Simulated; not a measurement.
**N on a Ta(110) slab cut from the Fm-3m phase: a line through an energy map**

Aim: follow the energy of N on a Ta(110) slab cut from the Fm-3m phase (4 atoms of substrate and one adsorbate in a 1 × 1 cell) along one coordinate, height of N5 above the plane of Ta4, with the other held at position of N5 along the diagonal of the surface cell, from above Ta4 = 2.54 Å.

Method: DFT LDA, scalar-relativistic, plane waves, PAW.

2 further runs of the same task are left out: 1 that didn't finish, 1 set aside as unsound or not needed.

## 1. The starting structure

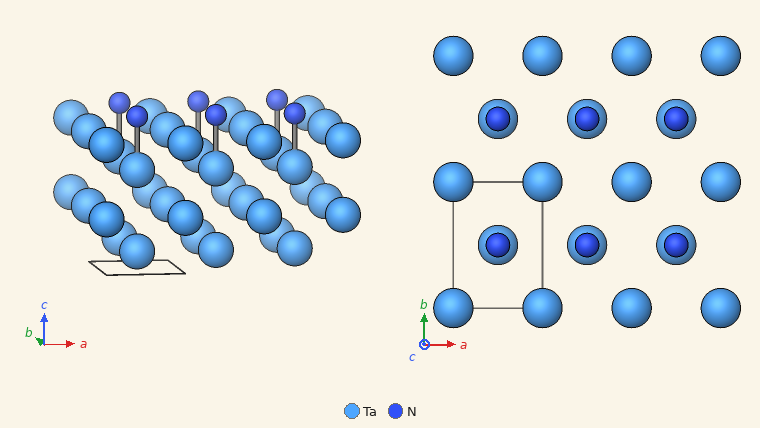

The starting structure, seen from the side (left, normal up) and from above (right) (tantalum blue, nitrogen blue; 3×2 surface cells, with atoms on the cell's edges repeated; the outline under the slab is one cell, and the vacuum is left out).

As a file:

```cif
data_structure
_symmetry_space_group_name_H-M 'P 1'
_symmetry_Int_Tables_number 1
_cell_length_a 2.9274
_cell_length_b 4.1400
_cell_length_c 21.2172
_cell_angle_alpha 90.000
_cell_angle_beta 90.000
_cell_angle_gamma 90.000
_cell_volume 257.14
loop_
_atom_site_label
_atom_site_type_symbol
_atom_site_fract_x
_atom_site_fract_y
_atom_site_fract_z
_atom_site_occupancy
Ta1 Ta 0.50000 0.50000 0.18853 1
Ta2 Ta 0.00000 0.00000 0.25751 1
Ta3 Ta 0.50000 0.50000 0.33046 1
Ta4 Ta 0.00000 0.00000 0.38729 1
N1 N 0.50000 0.50000 0.42358 1
```

This is the geometry of the first run shown, built on a cell relaxed beforehand with the same method.

## 2. What is varied

Atoms count from 1 in the order of the input.

N is moved along a line over the surface and along the normal, above a rigid substrate.

The axes are (1) position of N5 along the diagonal of the surface cell, from above Ta4: 8 values from 0.00 to 4.44 Å, periodic; (2) height of N5 above the plane of Ta4: 8 values from 0.77 to 4.17 Å.

Nothing else is relaxed. Points are written as (first, second).

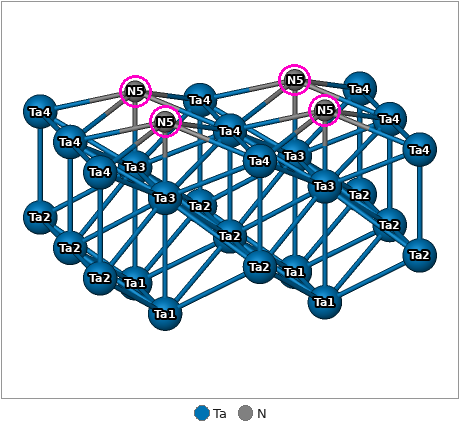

The geometry at (2.54 Å, 0.77 Å). Rings mark the moved atoms.

## 3. Grid point (2.54 Å, 0.77 Å)

The cell repeats along c, and a dipole correction in the vacuum removes the field between the copies.

Contents of input.yaml:

```yaml
crystal:
  lattice:
    - [2.9274048677, 0.0, 0.0]
    - [0.0, 4.1399756664, 0.0]
    - [0.0, 0.0, 21.2171546443]
  atoms:
    - { symbol: Ta, position: [0.5, 0.5, 0.188526693] }
    - { symbol: Ta, position: [0.0, 0.0, 0.2575134379] }
    - { symbol: Ta, position: [0.5, 0.5, 0.3304560148] }
    - { symbol: Ta, position: [0.0, 0.0, 0.3872882477] }
    - { symbol: "N", position: [0.5, 0.5, 0.4235796361], spin: 3.0 }
basis:
  ecutwfc: 420
kpoints:
  mp_grid: { grid: [9, 7, 1] }
hamiltonian:
  xc: lda
  pseudopotentials: { kind: paw, paw: { folder: soft_1 } }
scf:
  occupations: { method: gaussian, width: 0.1 }
output:
  forces: true
  eigenvalues: true
  populations: true
magnetization:
  spin_polarized: true
efield:
  axis: 3
  dipole_correction: true
  ramp_width: 0.04
```

Command:

```
$ dft run input.yaml --threads 1 --pin off --max-ram 3072MiB --backend cpu --events-out ev --progress --plain --runs-dir out
```

Output (excerpt; [...] marks lines left out):

```text
Warning: <dir> the record states the generating functional pbe (its physics header spells it `PBE`), which answers neither for hamiltonian.xc's functional nor for the lda family's — results may be inconsistent (PPs are generated against a specific XC)
[...]
Warning: RAYON_NUM_THREADS=1 ignored (pool sized by the plan → 1); use --threads N
[...]
Pseudopotentials: kind: paw
Pseudopotential: Ta, paw, valence charge 13, recommended cutoff 420 eV (normal), <dir>
Pseudopotential: N, paw, valence charge 5, recommended cutoff 420 eV (normal), <dir>
Functional definition: SPW92
[...]
Crystal: 5 atoms, lattice volume = 257.139 Å³
Basis set: ecut = 420 eV, 5003 PW (Γ)
Bands: 36, of which v1, the nominal top of the filled ones, is band 29 counted from 1 (28 counted from 0)
Symmetry: 4 space group operations
k-points: 20 of 63
[...]
Starting moments: Σ|m| = 3 μB on 1 of 5 sites
[...]
SCF iter   1: F=—  HF=-39105.238244 eV  |F-HF|=—  |Δ(HF+E_count)|=         —  Δρ=4.62e-2 (↑3.85e-2 ↓4.62e-2)  dr2=3.26e1  dr2_m=3.17e0  M=0.351 μB ∫|m|=0.635 μB  β_m=0.34  ethr=3.10e-3  p=-0.000 e·Å  D=-1.32e-6 V/Å  ΔV_dip=0.00 eV  dr2_dipole=1.76e0  V_vac-E_F(+/−)=7.49/7.49 eV  ⟨swp⟩=9.3 [...]
spin=Collinear: LDOS preconditioning applied to the charge; magnetization (m = ρ↑ − ρ↓) channel mixes plain (no charge-response kernel on spin).
[...]
density mixer auto → msr1: a metal under ldos (density of states about μ 2.16 of a free-electron gas's, 36 screened modes)
[...]
SCF iter  20: F=-39101.753321 eV  HF=-39101.753321 eV  |F-HF|=8.73e-11  |Δ(HF+E_count)|=  6.77e-10  Δρ=9.44e-8 (↑9.44e-8 ↓6.83e-8)  dr2=1.14e-10  dr2_m=1.04e-11  M=-0.000 μB ∫|m|=0.000 μB  ethr=1.00e-12  p=-0.107 e·Å  D=-7.53e-2 V/Å  ΔV_dip=1.60 eV  dr2_dipole=1.86e-11  [...]
WARN: the starting moments were not kept: the SCF closed with an absolute magnetisation of 5.2e-5 μB, where they sum to 3 μB in size (1 site). That is at most 0.1 of that sum. Measured as dr2_m measures the in/out step, that magnetisation stands 2.6e-10 eV from none, at or under the [...]
SCF converged after 20 iterations
Magnetization: -0.0000 μB (28.5000 up, 28.5000 down)
Absolute magnetization: 0.0001 μB (∫|ρ↑−ρ↓|, with the PAW one-centre terms)
Spin contamination: 0.0000 ħ² per cell (⟨S²⟩ above its minimum at these occupations)
Per-site moments (μB) at R_I (Å): [(-2.4633832772587715e-5, 1.20755450792625), (1.6841673041743095e-6, 1.135799035990253), (-3.374386400649855e-7, 0.8150250380907237), (-5.239350382390569e-7, 1.0929439865785702), (-1.5631407098037395e-6, 0.8150250380907237)]
Free energy (F): -39101.753321 eV
[...]
E sigma→0 (E₀):  -39101.734252 eV
Entropy (-TS):   -0.038139 eV (-7.628 meV/atom)
Fermi energy:    2.197140 eV
Dipole field:    D = -0.075291 V/Å  (p = -0.106992 e·Å, saw-weighted, corrected)
Work function:   Φ+ = 5.6408 eV   Φ− = 4.0433 eV
Levels:          The Fermi level and band energies are counted from a zero that moves with the ramp; work functions are not
[...]
--- Forces (eV/Å), atoms counted from 1 ---
  atom   1  Ta     0.00000000     0.00000000     1.81380053
  atom   2  Ta     0.00000000    -0.00000000    -2.28698470
  atom   3  Ta     0.00000000    -0.00000000    -0.88524682
  atom   4  Ta     0.00000000     0.00000000     4.03204485
  atom   5  N      0.00000000    -0.00000000    -2.67351218
[...]
--- Band table (eV; the first three rows and the last of 40) ---
[...]
--- Löwdin populations: 5 sites ---
  site symbol       q [e]    m [muB]
     0     Ta     12.9990    -0.0000
     1     Ta     12.8643     0.0000
     2     Ta     12.7080    -0.0000
     3     Ta     12.4224    -0.0000
     4      N      5.6263    -0.0000
  spilling = 0.006667 (of n_electrons = 57.000000)
```

It took 18 s on 1 thread of AMD EPYC 9R45 (Zen 5), shared host; peak memory 0.6 GiB.

From the log: work function 5.64 eV (top face), 4.04 eV (bottom face); dipole along +c -0.107 e·Å per cell.

## 4. The run at (2.54 Å, 1.22 Å)

Changes to input.yaml since step 3:

```diff
@@ -10,3 +10,3 @@
     - { symbol: Ta, position: [0.0, 0.0, 0.3872882477] }
-    - { symbol: "N", position: [0.5, 0.5, 0.4235796361], spin: 3.0 }
+    - { symbol: "N", position: [0.5, 0.5, 0.4447888891], spin: 3.0 }
 basis:
```

Command:

```
$ dft run input.yaml --threads 1 --pin off --max-ram 3072MiB --backend cpu --events-out ev --progress --plain --runs-dir out
```

Output (excerpt; [...] marks lines left out):

```text
Warning: <dir> the record states the generating functional pbe (its physics header spells it `PBE`), which answers neither for hamiltonian.xc's functional nor for the lda family's — results may be inconsistent (PPs are generated against a specific XC)
[...]
Warning: RAYON_NUM_THREADS=1 ignored (pool sized by the plan → 1); use --threads N
[...]
[... 4 set-up lines as earlier in the session ...]
[...]
Crystal: 5 atoms, lattice volume = 257.139 Å³
Basis set: ecut = 420 eV, 5003 PW (Γ)
Bands: 36, of which v1, the nominal top of the filled ones, is band 29 counted from 1 (28 counted from 0)
[... 1 set-up line as earlier in the session ...]
k-points: 20 of 63
[...]
Starting moments: Σ|m| = 3 μB on 1 of 5 sites
[...]
WARN: the starting moments were not kept: the SCF closed with an absolute magnetisation of 2.2e-5 μB, where they sum to 3 μB in size (1 site). That is at most 0.1 of that sum. Measured as dr2_m measures the in/out step, that magnetisation stands 3.5e-11 eV from none, at or under the [...]
Per-site moments (μB) at R_I (Å): [(-8.676173010854357e-6, 1.20755450792625), (8.192167980115641e-7, 1.135799035990253), (4.717808893840826e-7, 1.0006500384170451), (1.8971487142630998e-6, 1.135799035990253), (7.579896143069175e-7, 1.0006500384170451)]
Free energy (F): -39099.905957 eV
[...]
E sigma→0 (E₀):  -39099.889217 eV
Entropy (-TS):   -0.033479 eV (-6.696 meV/atom)
Fermi energy:    1.743914 eV
Dipole field:    D = -0.129839 V/Å  (p = -0.184507 e·Å, saw-weighted, corrected)
Work function:   Φ+ = 6.8111 eV   Φ− = 4.0562 eV
Levels:          The Fermi level and band energies are counted from a zero that moves with the ramp; work functions are not
[...]
--- Forces (eV/Å), atoms counted from 1 ---
  atom   1  Ta     0.00000000     0.00000000     1.59116367
  atom   2  Ta     0.00000000    -0.00000000    -2.12494609
  atom   3  Ta     0.00000000    -0.00000000    -0.02484044
  atom   4  Ta     0.00000000     0.00000000     4.89061028
  atom   5  N      0.00000000    -0.00000000    -4.33187477
[...]
--- Band table (eV; the first three rows and the last of 40) ---
[...]
--- Löwdin populations: 5 sites ---
  site symbol       q [e]    m [muB]
     0     Ta     12.9873    -0.0000
     1     Ta     12.8620     0.0000
     2     Ta     12.7541     0.0000
     3     Ta     12.4475     0.0000
     4      N      5.5600     0.0000
  spilling = 0.006826 (of n_electrons = 57.000000)
```

Run time: 18 s. Hardware: 1 thread of AMD EPYC 9R45 (Zen 5), shared host; peak memory 0.6 GiB.

Read from this run: work function 6.81 eV (top face), 4.06 eV (bottom face); dipole along +c -0.185 e·Å per cell.

## 5. Point (2.54 Å, 1.67 Å)

Changes to input.yaml since step 4:

```diff
@@ -10,3 +10,3 @@
     - { symbol: Ta, position: [0.0, 0.0, 0.3872882477] }
-    - { symbol: "N", position: [0.5, 0.5, 0.4447888891], spin: 3.0 }
+    - { symbol: "N", position: [0.5, 0.5, 0.4659981421], spin: 3.0 }
 basis:
```

Command:

```
$ dft run input.yaml --threads 1 --pin off --max-ram 3072MiB --backend cpu --events-out ev --progress --plain --runs-dir out
```

Output (excerpt; [...] marks lines left out):

```text
[...]
SCF converged after 18 iterations
an eigenvalue changed by more than its tolerance at an iteration that met the thresholds in force, so the SCF went on 1 time: the last check found none over its tolerance
Magnetization: 0.4812 μB (28.7406 up, 28.2594 down)
Absolute magnetization: 0.6554 μB (∫|ρ↑−ρ↓|, with the PAW one-centre terms)
Spin contamination: 0.1125 ħ² per cell (⟨S²⟩ above its minimum at these occupations)
Per-site moments (μB) at R_I (Å): [(0.0015352949524179886, 1.20755450792625), (-0.005085313335464658, 1.135799035990253), (0.040678446516922505, 1.1580361458550519), (-0.022879726279740484, 1.135799035990253), (0.448719982134544, 1.186275038743368)]
Free energy (F): -39098.184764 eV
[...]
E sigma→0 (E₀):  -39098.166738 eV
Entropy (-TS):   -0.036054 eV (-7.211 meV/atom)
Fermi energy:    1.556836 eV
Dipole field:    D = -0.154044 V/Å  (p = -0.218903 e·Å, saw-weighted, corrected)
Work function:   Φ+ = 7.2987 eV   Φ− = 4.0303 eV
Levels:          The Fermi level and band energies are counted from a zero that moves with the ramp; work functions are not
[...]
--- Forces (eV/Å), atoms counted from 1 ---
  atom   1  Ta     0.00000000     0.00000000     1.53596873
  atom   2  Ta     0.00000000    -0.00000000    -1.85830079
  atom   3  Ta     0.00000000    -0.00000000    -0.19035401
  atom   4  Ta     0.00000000     0.00000000     3.98538131
  atom   5  N      0.00000000    -0.00000000    -3.47246183
[...]
--- Band table (eV; the first three rows and the last of 40) ---
[...]
--- Löwdin populations: 5 sites ---
  site symbol       q [e]    m [muB]
     0     Ta     12.9760     0.0065
     1     Ta     12.8756    -0.0075
     2     Ta     12.7889     0.0531
     3     Ta     12.5331    -0.0646
     4      N      5.4408     0.4919
  spilling = 0.006765 (of n_electrons = 57.000000)
```

Wall time 18 s (1 thread of AMD EPYC 9R45 (Zen 5), shared host); peak memory 0.58 GiB.

This gives work function 7.30 eV (top face), 4.03 eV (bottom face); dipole along +c -0.219 e·Å per cell.

## 6. Point (2.54 Å, 2.12 Å)

Changes to input.yaml since step 5:

```diff
@@ -10,3 +10,3 @@
     - { symbol: Ta, position: [0.0, 0.0, 0.3872882477] }
-    - { symbol: "N", position: [0.5, 0.5, 0.4659981421], spin: 3.0 }
+    - { symbol: "N", position: [0.5, 0.5, 0.487207395], spin: 3.0 }
 basis:
```

Command:

```
$ dft run input.yaml --threads 1 --pin off --max-ram 3072MiB --backend cpu --events-out ev --progress --plain --runs-dir out
```

Output (excerpt; [...] marks lines left out):

```text
[...]
SCF converged after 23 iterations
an eigenvalue changed by more than its tolerance at an iteration that met the thresholds in force, so the SCF went on 7 times, its first undamped step at iteration 15: the last check found none over its tolerance
Magnetization: 1.9939 μB (29.4970 up, 27.5030 down)
Absolute magnetization: 2.5123 μB (∫|ρ↑−ρ↓|, with the PAW one-centre terms)
Spin contamination: 0.4071 ħ² per cell (⟨S²⟩ above its minimum at these occupations)
Per-site moments (μB) at R_I (Å): [(0.005278381033204858, 1.20755450792625), (0.011781726333717463, 1.135799035990253), (0.04553639376256671, 1.1580361458550519), (-0.10870969691109082, 1.135799035990253), (1.995979377935425, 1.20755450792625)]
Free energy (F): -39097.022207 eV
[...]
E sigma→0 (E₀):  -39097.003273 eV
Entropy (-TS):   -0.037868 eV (-7.574 meV/atom)
Fermi energy:    1.754721 eV
Dipole field:    D = -0.136401 V/Å  (p = -0.193831 e·Å, saw-weighted, corrected)
Work function:   Φ+ = 6.8580 eV   Φ− = 3.9640 eV
Levels:          The Fermi level and band energies are counted from a zero that moves with the ramp; work functions are not
[...]
--- Forces (eV/Å), atoms counted from 1 ---
  atom   1  Ta     0.00000000     0.00000000     1.76184774
  atom   2  Ta     0.00000000    -0.00000000    -1.97083344
  atom   3  Ta     0.00000000    -0.00000000    -0.07629027
  atom   4  Ta     0.00000000     0.00000000     2.13448788
  atom   5  N      0.00000000    -0.00000000    -1.84900734
[...]
--- Band table (eV; the first three rows and the last of 40) ---
[...]
--- Löwdin populations: 5 sites ---
  site symbol       q [e]    m [muB]
     0     Ta     12.9770     0.0065
     1     Ta     12.8588     0.0163
     2     Ta     12.8128     0.0396
     3     Ta     12.7092    -0.2545
     4      N      5.2904     2.1879
  spilling = 0.006172 (of n_electrons = 57.000000)
```

It took 29 s on 1 thread of AMD EPYC 9R45 (Zen 5), shared host; peak memory 0.61 GiB.

Read from this run: work function 6.86 eV (top face), 3.96 eV (bottom face); dipole along +c -0.194 e·Å per cell.

## 7. Point (2.54 Å, 2.57 Å)

Changes to input.yaml since step 6:

```diff
@@ -10,3 +10,3 @@
     - { symbol: Ta, position: [0.0, 0.0, 0.3872882477] }
-    - { symbol: "N", position: [0.5, 0.5, 0.487207395], spin: 3.0 }
+    - { symbol: "N", position: [0.5, 0.5, 0.508416648], spin: 3.0 }
 basis:
```

Command:

```
$ dft run input.yaml --threads 1 --pin off --max-ram 3072MiB --backend cpu --events-out ev --progress --plain --runs-dir out
```

Output (excerpt; [...] marks lines left out):

```text
[...]
SCF converged after 23 iterations
an eigenvalue changed by more than its tolerance at an iteration that met the thresholds in force, so the SCF went on 6 times, its first undamped step at iteration 15: the last check found none over its tolerance
Magnetization: 2.3811 μB (29.6906 up, 27.3094 down)
Absolute magnetization: 2.8677 μB (∫|ρ↑−ρ↓|, with the PAW one-centre terms)
Spin contamination: 0.4033 ħ² per cell (⟨S²⟩ above its minimum at these occupations)
Per-site moments (μB) at R_I (Å): [(-0.005734813745856724, 1.20755450792625), (0.011422465998309714, 1.135799035990253), (0.021951304065965915, 1.1580361458550519), (-0.08853586054644254, 1.135799035990253), (2.3609165173603612, 1.20755450792625)]
Free energy (F): -39096.414991 eV
[...]
E sigma→0 (E₀):  -39096.393012 eV
Entropy (-TS):   -0.043958 eV (-8.792 meV/atom)
Fermi energy:    1.922094 eV
Dipole field:    D = -0.117663 V/Å  (p = -0.167204 e·Å, saw-weighted, corrected)
Work function:   Φ+ = 6.4590 eV   Φ− = 3.9625 eV
Levels:          The Fermi level and band energies are counted from a zero that moves with the ramp; work functions are not
[...]
--- Forces (eV/Å), atoms counted from 1 ---
  atom   1  Ta     0.00000000     0.00000000     1.77750384
  atom   2  Ta     0.00000000    -0.00000000    -1.89461103
  atom   3  Ta     0.00000000    -0.00000000    -0.17279177
  atom   4  Ta     0.00000000     0.00000000     1.20321243
  atom   5  N      0.00000000    -0.00000000    -0.91311659
[...]
--- Band table (eV; the first three rows and the last of 40) ---
[...]
--- Löwdin populations: 5 sites ---
  site symbol       q [e]    m [muB]
     0     Ta     12.9771    -0.0093
     1     Ta     12.8495     0.0151
     2     Ta     12.8272     0.0012
     3     Ta     12.8196    -0.2114
     4      N      5.1913     2.5938
  spilling = 0.005881 (of n_electrons = 57.000000)
```

Wall time 24 s (1 thread of AMD EPYC 9R45 (Zen 5), shared host); peak memory 0.62 GiB.

This gives work function 6.46 eV (top face), 3.96 eV (bottom face); dipole along +c -0.167 e·Å per cell.

## 8. Grid point (2.54 Å, 2.97 Å)

Changes to input.yaml since step 7:

```diff
@@ -10,3 +10,3 @@
     - { symbol: Ta, position: [0.0, 0.0, 0.3872882477] }
-    - { symbol: "N", position: [0.5, 0.5, 0.508416648], spin: 3.0 }
+    - { symbol: "N", position: [0.5, 0.5, 0.5272693173], spin: 3.0 }
 basis:
```

Command:

```
$ dft run input.yaml --threads 1 --pin off --max-ram 3072MiB --backend cpu --events-out ev --progress --plain --runs-dir out
```

Output (excerpt; [...] marks lines left out):

```text
[...]
SCF converged after 20 iterations
an eigenvalue changed by more than its tolerance at an iteration that met the thresholds in force, so the SCF went on 3 times, its first undamped step at iteration 16: the last check found none over its tolerance
Magnetization: 2.7321 μB (29.8660 up, 27.1340 down)
Absolute magnetization: 2.9307 μB (∫|ρ↑−ρ↓|, with the PAW one-centre terms)
Spin contamination: 0.2453 ħ² per cell (⟨S²⟩ above its minimum at these occupations)
Per-site moments (μB) at R_I (Å): [(0.0003020050604135503, 1.20755450792625), (0.01753216406152654, 1.135799035990253), (0.02087583080644818, 1.1580361458550519), (-0.029740962216793617, 1.135799035990253), (2.5325218148984234, 1.20755450792625)]
Free energy (F): -39096.155580 eV
[...]
E sigma→0 (E₀):  -39096.137030 eV
Entropy (-TS):   -0.037099 eV (-7.420 meV/atom)
Fermi energy:    2.041726 eV
Dipole field:    D = -0.102819 V/Å  (p = -0.146110 e·Å, saw-weighted, corrected)
Work function:   Φ+ = 6.1441 eV   Φ− = 3.9625 eV
Levels:          The Fermi level and band energies are counted from a zero that moves with the ramp; work functions are not
[...]
--- Forces (eV/Å), atoms counted from 1 ---
  atom   1  Ta     0.00000000     0.00000000     1.77196826
  atom   2  Ta     0.00000000    -0.00000000    -1.88849984
  atom   3  Ta     0.00000000    -0.00000000    -0.09228182
  atom   4  Ta     0.00000000     0.00000000     0.66110056
  atom   5  N      0.00000000    -0.00000000    -0.45239579
[...]
--- Band table (eV; the first three rows and the last of 40) ---
[...]
--- Löwdin populations: 5 sites ---
  site symbol       q [e]    m [muB]
     0     Ta     12.9783     0.0029
     1     Ta     12.8438     0.0231
     2     Ta     12.8483     0.0158
     3     Ta     12.8728    -0.0906
     4      N      5.1281     2.7853
  spilling = 0.005767 (of n_electrons = 57.000000)
```

It took 23 s on 1 thread of AMD EPYC 9R45 (Zen 5), shared host; peak memory 0.61 GiB.

From the log: work function 6.14 eV (top face), 3.96 eV (bottom face); dipole along +c -0.146 e·Å per cell.

(Continued in part 2 of 2.)
